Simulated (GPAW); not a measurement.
# Energy-loss spectra of BaTiO3 at finite momentum

Aim: the loss function of BaTiO3 against energy and momentum transfer, as electron energy-loss or inelastic X-ray scattering sees it.

Calculated with GPAW 26.7.0; DFT, LDA, plane-wave PAW (GPAW data sets), scalar-relativistic, RPA, finite momentum transfer.

## Step 1: Starting point

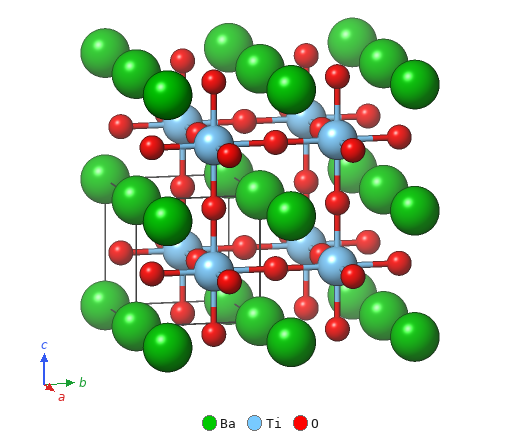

Start, viewed slightly off an axis; barium green, titanium blue, oxygen red. 2×2×2 cells are drawn. Some periodic images of atoms are drawn too.

## Step 2: Ground state

The self-consistent density comes first; it also tells whether there is a gap, which decides the occupations and the need for a Drude term.

This step: DFT, LDA, plane-wave PAW (GPAW data sets), scalar-relativistic, ground state (GPAW 26.7.0).

Contents of gs.py:

```python
from ase import Atoms
from ase.dft.bandgap import bandgap
from gpaw import GPAW, PW, FermiDirac

atoms = Atoms(['Ba', 'Ti', 'O', 'O', 'O'],
              cell=[[3.999800000000, 0.000000000000, 0.000000000000],
                    [0.000000000000, 3.999800000000, 0.000000000000],
                    [0.000000000000, 0.000000000000, 4.018000000000]],
              scaled_positions=[[0.000000000000, 0.000000000000, 0.000000000000],
                                [0.500000000000, 0.500000000000, 0.500000000000],
                                [0.000000000000, 0.500000000000, 0.500000000000],
                                [0.500000000000, 0.000000000000, 0.500000000000],
                                [0.500000000000, 0.500000000000, 0.000000000000]],
              pbc=[True, True, True])
atoms.calc = GPAW(mode=PW(500), xc='LDA', kpts={'size': (6, 6, 6), 'gamma': True},
                  occupations=FermiDirac(0.05), maxiter=150, txt='gs.txt')
print('energy (eV)', atoms.get_potential_energy())
print('Fermi level (eV)', atoms.calc.get_fermi_level())
print('valence electrons', atoms.calc.get_number_of_electrons())
print('gap (eV)', bandgap(atoms.calc, output=None)[0])
print('direct gap (eV)', bandgap(atoms.calc, direct=True, output=None)[0])
atoms.calc.write('gs.gpw')
```

Launch:

```
> OMP_NUM_THREADS=1 python gs.py
```

Numbers of over 12 decimals in the logs are rounded to 6 here.

Output:

```text
__  _  _
 | _ |_)|_||  |
 |__||  | ||/\| - 26.7.0

Versions:
  Python: 3.12.14
  ASE:    3.29.0
  Numpy:  2.5.5
  Scipy:  1.18.1
  Libxc:  7.0.0

Input parameters:
  mode=PW(ecut=500.0),
  kpts=MonkhorstPack(size=(6, 6, 6), gamma=True),
  maxiter=150,
  occupations=Occupations(name='fermi-dirac', width=0.05, fixmagmom=False),
  xc=XC(name='LDA')

Diagonalizing LCAO Hamiltonian
Converting LCAO to pw mode
   .---------.
[...]
|         26 |        12.224 |     0.000 |
|         27 |        14.437 |     0.000 |

Gap: 1.683 eV
Transition (v -> c):
  (s=0, k=39, n=19, [0.50, 0.50, 0.50]) -> (s=0, k=0, n=20, [0.00, 0.00, 0.00])
Direct/indirect transitions are different
Direct gap: 1.821 eV
Transition at: (s=0, k=0, n=19, [0.00, 0.00, 0.00])

--- standard output ---
energy (eV) -42.397426
Fermi level (eV) 8.131194
valence electrons 40.0
gap (eV) 1.682705
direct gap (eV) 1.820933
[key lines of the parts left out:]
Converged in 11 steps
Free energy:     -42.397426
dipole moment: (-35.365390, -35.365390, -35.526718)  # |e|*Ang
```

It took 40 s on 1 thread of Arm Neoverse V1, shared host; peak memory 0.18 GiB.

Numbers from this step:

| Quantity | Value |
| --- | --- |
| energy | -42.40 eV |
| Fermi energy | 8.131 eV |
| gap on the k-mesh | 1.683 eV |
| direct gap on the mesh | 1.821 eV |
| electrons | 40 |

There is a gap, 1.68 eV on this mesh (points off the mesh can give less).

## Step 3: Bands for the response

At the fixed density, many empty bands are solved on the mesh of the response, since the spectrum sums over them.

This step: DFT, LDA, plane-wave PAW (GPAW data sets), scalar-relativistic, bands at fixed density (GPAW 26.7.0).

Contents of nscf.py:

```python
from ase.dft.bandgap import bandgap
from gpaw import GPAW, FermiDirac

calc = GPAW('gs.gpw').fixed_density(kpts={'size': (8, 8, 8), 'gamma': True}, nbands=49, convergence={'bands': 43},
                                    occupations=FermiDirac(0.001), txt='nscf.txt')
print('gap (eV)', bandgap(calc, output=None)[0])
print('direct gap (eV)', bandgap(calc, direct=True, output=None)[0])
print('top band over the Fermi level (eV)', min(calc.get_eigenvalues(kpt=k)[42] for k in range(len(calc.get_ibz_k_points()))) - calc.get_fermi_level())
calc.write('full.gpw', mode='all')
```

Launch:

```
> OMP_NUM_THREADS=1 python nscf.py
```

Output:

```text
Diagonalizing LCAO Hamiltonian
Converting LCAO to pw mode
convergence criteria:
- Maximum integral of absolute [eigenst]ate change: 4e-08 eV^2 / valence electron
maximum number of iterations: 150

SCF iterations
|iter     |      energy | eigst |  dens |
|iter:   1||             | +3.01 |       |
|iter:   2||             | +1.83 |       |
|iter:   3||             | +0.83 |       |
[...]
|iter:   9||             | -6.31 |       |
|iter:  10||             | -7.35 |       |
|iter:  11||             | -7.98c|       |
SCF steps: 11
  __  _  _
 | _ |_)|_||  |
 |__||  | ||/\| - 26.7.0

Versions:
  Python: 3.12.14
  ASE:    3.29.0
  Numpy:  2.5.5
  Scipy:  1.18.1
  Libxc:  7.0.0

Input parameters:
  mode=PW(ecut=500.0),
  convergence={'bands': 43},
  gpts=array([21, 21, 21]),
  kpts=MonkhorstPack(size=(8, 8, 8), gamma=True),
  maxiter=150,
  nbands=49,
  occupations=Occupations(name='fermi-dirac', width=0.001, fixmagmom=False),
  parallel={},
  xc=XC(name='LDA')

--- standard output ---
gap (eV) 1.682705
direct gap (eV) 1.820933
top band over the Fermi level (eV) 19.936574
```

Elapsed: 2 min, on 1 thread; peak memory 0.29 GiB.

## Step 4: Loss at finite momentum

At finite momentum transfer the loss function −Im 1/ε shows plasmons and single-particle transitions.

This step: DFT, LDA, plane-wave PAW (GPAW data sets), scalar-relativistic, RPA, finite momentum transfer (GPAW 26.7.0).

Contents of eels.py:

```python
import numpy as np
from gpaw.response.df import DielectricFunction

df = DielectricFunction('full.gpw', frequencies={'type': 'nonlinear', 'domega0': 0.03, 'omega2': 8},
                        ecut=30,
                        eta=0.15,
                        nbands=43,
                        txt='df.txt')
for i, q_c in enumerate([[0.0000000000, 0.0000000000, 0.1250000000], [0.0000000000, 0.0000000000, 0.2500000000], [0.0000000000, 0.0000000000, 0.5000000000]]):
    df.get_eels_spectrum(xc='RPA', q_c=np.array(q_c), filename=f'eels_{i}.csv')
```

Launch:

```
> OMP_NUM_THREADS=1 python eels.py
```

Output:

```text
Using integrator: PointIntegrator
NonLinearFrequencyDescriptor(from 0.000 to 79.533 eV, 519 points)
Nonperiodic BCs:  [False False False]
Using integrator: PointIntegrator
NonLinearFrequencyDescriptor(from 0.000 to 79.533 eV, 519 points)
Nonperiodic BCs:  [False False False]

Calculating chi0 body with:
    Ground state adapter containing:
    Number of spins: 1
    Number of kpoints: 512
    Number of irreducible kpoints: 75
    Number of completely occupied states: 20
    Number of partially occupied states: 20

    Linear response parametrization:
    q_c: [0.0, 0.0, 0.125]
    Number of frequency points: 519
    Planewave cutoff: 30.0
    Number of bands: 43
    Number of planewaves: 23
    Broadening (eta): 0.15

Integrating chi0 body.

Symmetries of q_c:
    Direct symmetries (Uq -> q): 8
    Indirect symmetries (TUq -> q): 0
In total 8 allowed symmetries.

120 groups of equivalent kpoints. 76.5625% reduction.

Integral kind: spectral function
```

Wall time 37 s (1 thread); peak memory 0.3 GiB.

Read-outs, printed or worked out from the files:

```
centre of weight of the strongest loss peak in the window : 13.04 eV
```

The loss function −Im 1/ε(q,E) has structure finer than the step of the table below, so its rows give means over 2 eV, whole bins alone (the curve runs from 0 to 19.9 eV). Peaks (eV: height): q = 0.20 Å⁻¹ 13.1: 0.950; q = 0.39 Å⁻¹ 13.0: 0.936, 18.7: 0.462; q = 0.78 Å⁻¹ 13.0: 0.892, 16.1: 0.361, 18.7: 0.422.

The momentum lies along (0.00, 0.00, 1.00); shown as far as the bands summed reach, 20 eV. Table of loss function −Im 1/ε(q,E) by energy loss; means over each step:

```csv
energy loss (eV),q = 0.20 Å⁻¹,q = 0.39 Å⁻¹,q = 0.78 Å⁻¹
2,0.0155,0.0104,0.00483
4,0.107,0.112,0.0869
6,0.146,0.121,0.109
8,0.168,0.132,0.0903
10,0.259,0.254,0.203
12,0.566,0.575,0.523
14,0.605,0.595,0.531
16,0.390,0.396,0.310
18,0.372,0.386,0.318
```

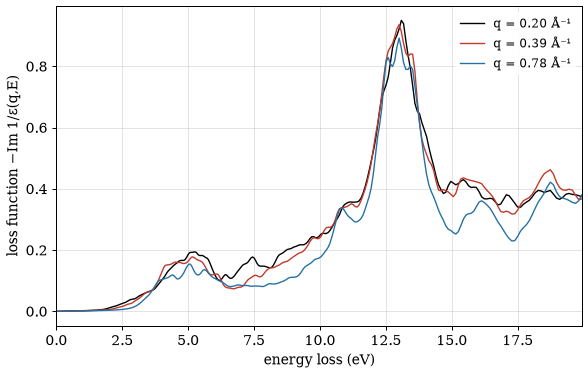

Loss function −Im 1/ε(q,E), plotted against energy loss.

## Step 5: Results

| Property | Result |
| --- | --- |
| centre of weight of the strongest loss peak in the window (loss at finite momentum, q = 0.20 per Å) | 13.0 eV |

In words: At q = 0.20 Å⁻¹ the loss function has distinct maxima near 5.3 eV, 13.1 eV and 15.4 eV. Loss at finite momentum: the centre of weight of the main loss peak, taken over the points above half height, moves from 13.0 eV at q = 0.20 Å⁻¹ to 13.0 eV at 0.78 Å⁻¹. Heights and fine structure depend on the k-mesh and the broadening typed. Spin-orbit coupling is left out although heavy atoms are present. The window ends at 20 eV, and stronger loss can lie above it. Excitons are missing, and the LDA gap sets the onset of loss too low as a rule.

[Machine, clock and banner lines and Python warnings are left out of the logs.]

[Logs are printed without paths, hosts, clocks, repeated set-up lines and the standing remarks that a program may print on its own settings, such as how far it seeks lower states.]

[Hosts, paths, dates, database ids (printed as entryN), source tags and the programs' standing remarks are cut or masked in the printed files.]
